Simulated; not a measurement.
# Fermi surface of LiZn3 in space group Fm-3m

```
CELL_PARAMETERS angstrom
0.00000 3.01111 3.01111
3.01111 0.00000 3.01111
3.01111 3.01111 0.00000
ATOMIC_POSITIONS crystal
Li 0.00000 0.00000 0.00000
Zn 0.25000 0.25000 0.25000
Zn 0.75000 0.75000 0.75000
Zn 0.50000 0.50000 0.50000
```

Computed with an electronic-structure code, DFT LDA, scalar-relativistic, plane waves, PAW; levels and slopes on a dense k mesh at the converged density. No spin polarisation. The levels come from a k mesh of 34×34×34 points. Unrelaxed database geometry (residual pressure −4 GPa). The cell comes from a database of computed structures, not from a measurement.

Part 1: The sheets

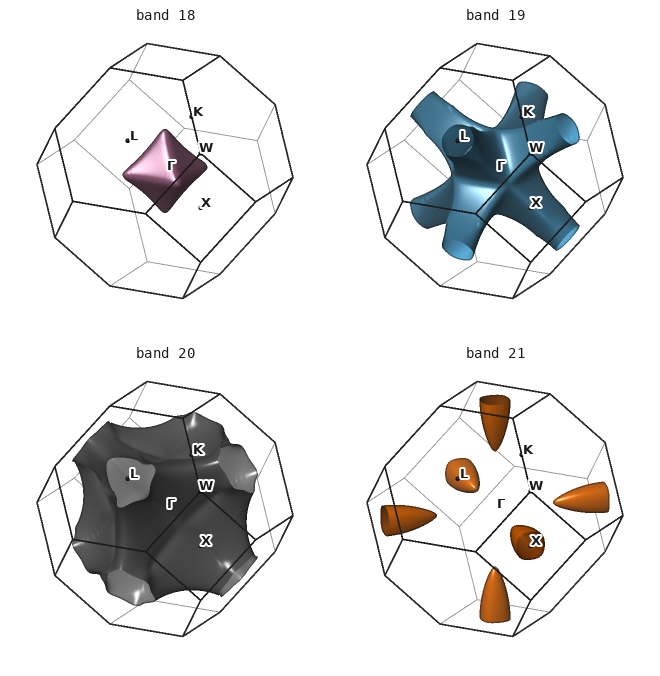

Computed Fermi surface of this crystal. Each panel holds one band. The brighter face of a sheet looks towards empty states.

Q: What does each sheet look like, and where are the electron and hole pockets?

A: Four bands cross the Fermi level; this is a three-dimensional metal.

Band 18: one hole pocket centred at Γ (2.2 % of the zone).
Band 19: an open hole network that joins neighbouring zones in all directions (14 % of the zone).
Band 20: an open network that joins neighbouring zones in all directions (the band is filled at X and empty at Γ and L).
Band 21: three electron pockets centred at X (each 0.79 % of the zone).
A pocket cut by a face of the zone is counted once with the part on the opposite face.

Q: What does the calculation give for N(E_F) and the Drude plasma frequency?

A: The density of states at the Fermi level is 0.88 states/eV per primitive cell. The intraband plasma frequency is 8.5 eV in all directions.

Part 2: Quantum oscillations

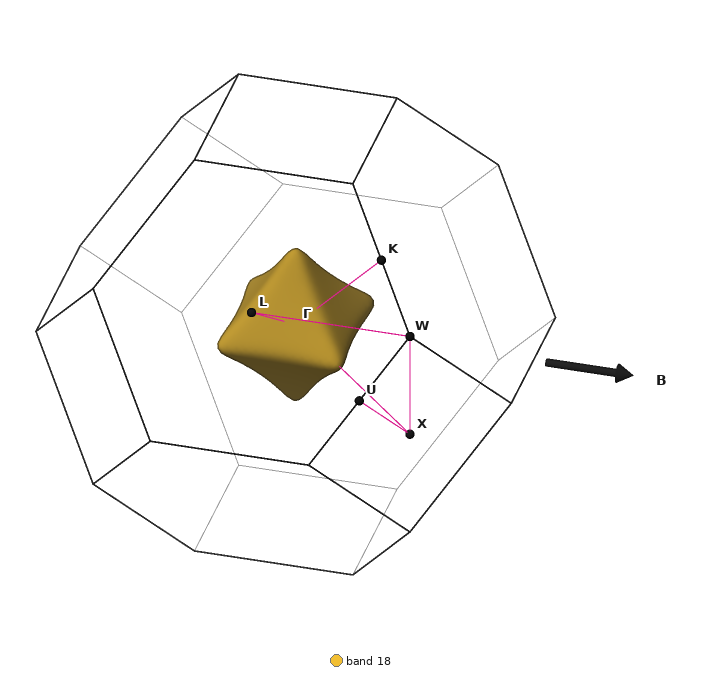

A band of this crystal with a closed pocket at the Fermi level (other bands may have more); the arrow B points along ⟨110⟩. One band is drawn. The brighter face of a sheet looks towards empty states. Conventional cell: a = 6.02 Å, b = 6.02 Å, c = 6.02 Å, α = 90.00°, β = 90.00°, γ = 90.00°.

Q: Estimate the largest cross-section normal to ⟨110⟩, and the quantum-oscillation frequency for a field along ⟨110⟩, of the pocket of band 18 at Γ.

A: The hole pocket of band 18 at Γ: about 0.25 Å⁻², so F = ħA/2πe ≈ 2.6 kT; it holds 0.043 holes per cell.

Part 3: Weight on the atoms

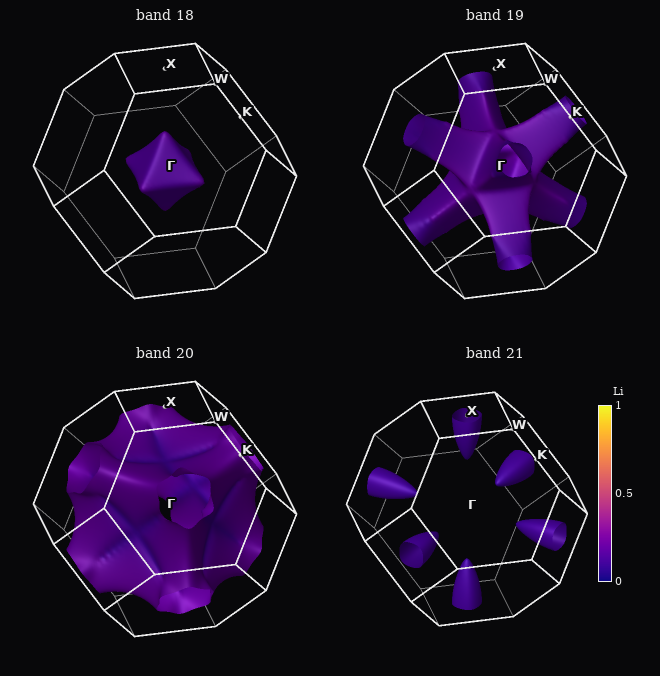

Fermi surface of this crystal, coloured by the weight of the states on Li (Voronoi cells).

Q: How much Li character do the sheets have, and what else?

A: Band 18: Zn (85 %) and Li (15 %). Band 19: Zn (83 %) and Li (17 %). Band 20: Zn (81 %) and Li (19 %). Band 21: Zn (88 %) and Li (12 %).

Part 4: Cuts and bands

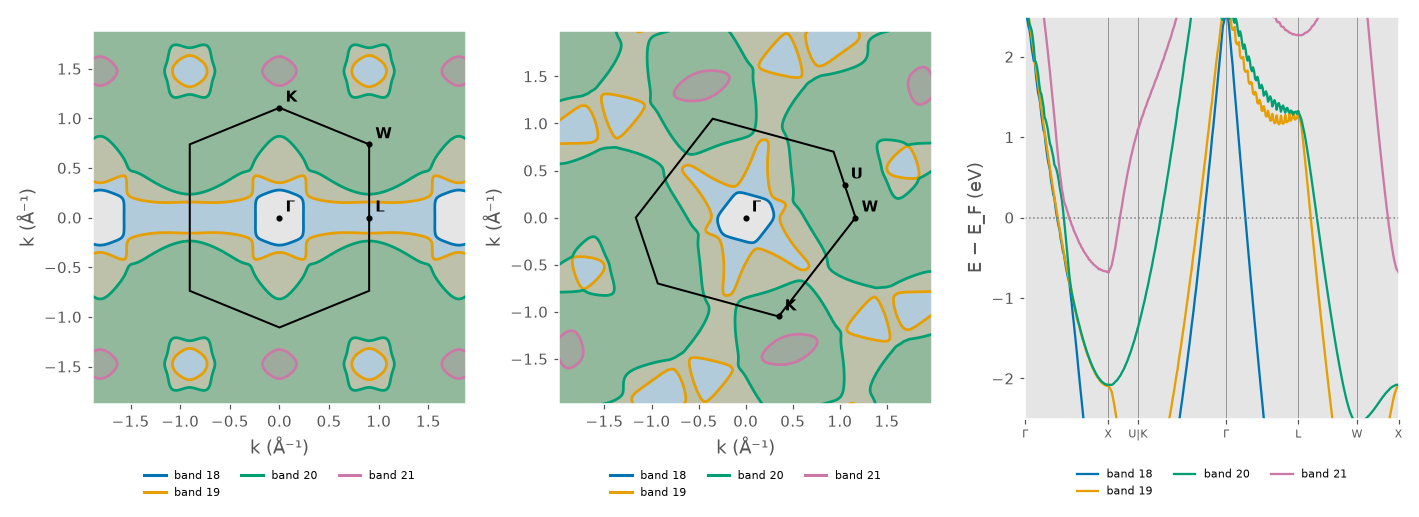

This crystal: cuts through the Fermi surface in the plane through Γ, L and W and the plane through Γ, W and U, filled states shaded, and the bands that cross the Fermi level.

Q: For each band, read its level at the labelled points (eV from the Fermi level).

A:
```json
{"band": "band 18", "Γ": "above", "X": "below", "L": "below"}
{"band": "band 19", "Γ": "above", "X": "−2.08", "L": "+1.32"}
{"band": "band 20", "Γ": "above", "X": "−2.08", "L": "+1.32"}
{"band": "band 21", "Γ": "above", "X": "−0.68", "L": "+2.27"}
```

Negative values are filled states; "above" and "below" lie outside the plotted window.

Part 5: Speeds

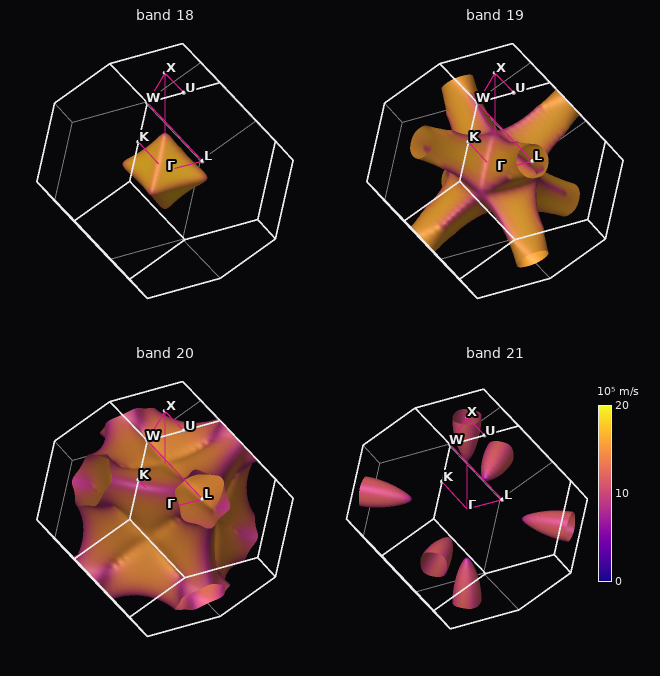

Fermi surface of this crystal, coloured by the Fermi speed.

Q: How fast are the electrons on each sheet?

A: Band 18: 14 to 17 × 10⁵ m/s over most of the sheet, 16 × 10⁵ m/s on average over states. Band 19: 11 to 16 × 10⁵ m/s over most of the sheet, 14 × 10⁵ m/s on average over states. Band 20: 8.8 to 15 × 10⁵ m/s over most of the sheet, 13 × 10⁵ m/s on average over states. Band 21: 8.8 to 12 × 10⁵ m/s over most of the sheet, 11 × 10⁵ m/s on average over states.

Q: Which of these bands adds most to the density of states at the Fermi level?

A: Band 20, with 0.42 of 0.88 states/eV per cell.

Necks and pockets thinner than about two mesh steps aren't resolved, so separate pockets may in truth be joined.

Cost: 66 s on 1 thread of Intel(R) Xeon(R) Platinum 8259CL CPU @ 2.50GHz (Skylake/Cascade Lake), with other jobs on the host, peak memory 1 GiB.
